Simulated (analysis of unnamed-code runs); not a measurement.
# A hopping polaron: hole on Mn in MnI₂O₆

In MnI₂O₆ (P2₁) one electron was removed, and the hole traps itself on a Mn atom with the lattice distorted round it. The picture follows the energy (PBEsol+U, 72 atoms) while all atoms move in a straight line from the structure with the hole on one atom to that with it on another, 5.0 Å away, keeping the lowest state found at each point.

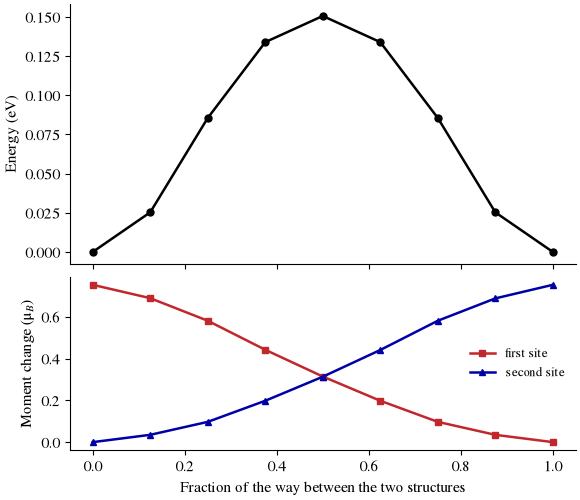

The energy rises to 0.15 eV halfway, and both ends are alike. At the start the hole sits on the first Mn atom, whose moment differs from that in the host by 0.75 μB; at the end it sits on the second. At the top both atoms share it (0.31 and 0.31 μB). The straight line between the structures isn't the lowest path, and only a few of its points were run, so this is a rough figure for the barrier. Both the trapping and the barrier depend on the U that was chosen. Whether MnI₂O₆ takes this structure at room conditions isn't tested here.

Unless a measurement is named, the values are calculated.

Measured cost of this study's runs, whether or not they are used above (PBEsol+U, spin-polarised, MnI2O6, 72 atoms, k-mesh 1×1×1, cutoff 420 eV), all on 8 threads of Arm Neoverse V2, shared host:

| run | charge | runs | wall time |
| --- | --- | --- | --- |
| relaxation of atoms | 0 | 1 | 71 s |
| relaxation of atoms | +1 | 2 | 1.9 min each |
| SCF, from a saved state | +1 | 10 | 20 to 24 s each |
| SCF | +1 | 1 | 27 s |

Each time is that of one step. Some steps read the files of earlier runs, which need not all be listed here.
